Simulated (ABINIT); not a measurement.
# Ir: Eliashberg function

Iridium (Ir, space group Fm3̄m, No. 225), with a = 3.867 Å. Computed with PBE in ABINIT: phonons by linear response on 4 × 4 × 4 wavevectors, at the computed lattice constants.

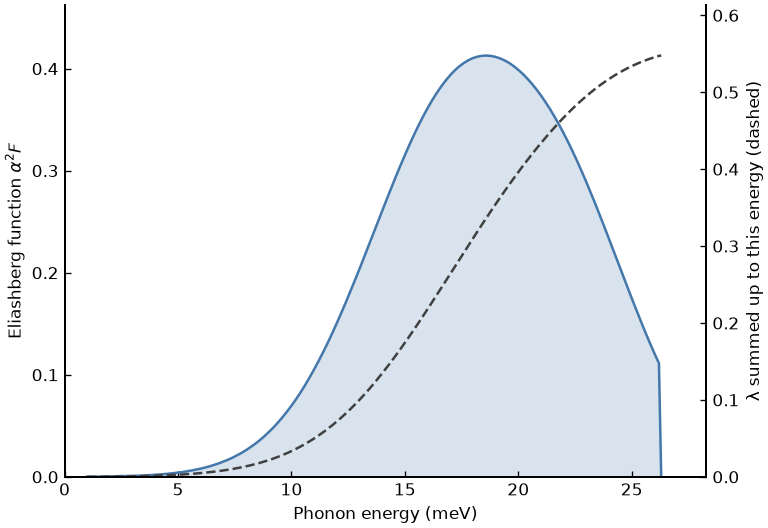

α²F counts the phonons at each energy, weighted by how strongly they scatter electrons at the Fermi level; λ is twice the integral of α²F(ω)/ω. The dashed line ends at λ = 0.54. Half of it comes from phonons under 17.2 meV. The logarithmic mean of the phonon energies, weighted by the coupling, is 16.4 meV.

Spin–orbit coupling is left out; with Ir in the crystal it can change these values noticeably.

Measured cost of this study's runs, whether or not they are used above (ABINIT, PBE, Ir, 1 atom, cutoff 30 Ha), all on 8 MPI ranks of AMD EPYC 7B13 (Zen 3), shared host:

| run | k-mesh | q-mesh | wall time |
| --- | --- | --- | --- |
| single point | 12×12×12 | – | 6.2 s |
| phonons by linear response | 12×12×12 | 4×4×4 | 20 min |
| electron-phonon coupling | 36×36×36 | 4×4×4 | 4.5 min |

Each time is that of one step. Some steps read the files of earlier runs, which need not all be listed here.
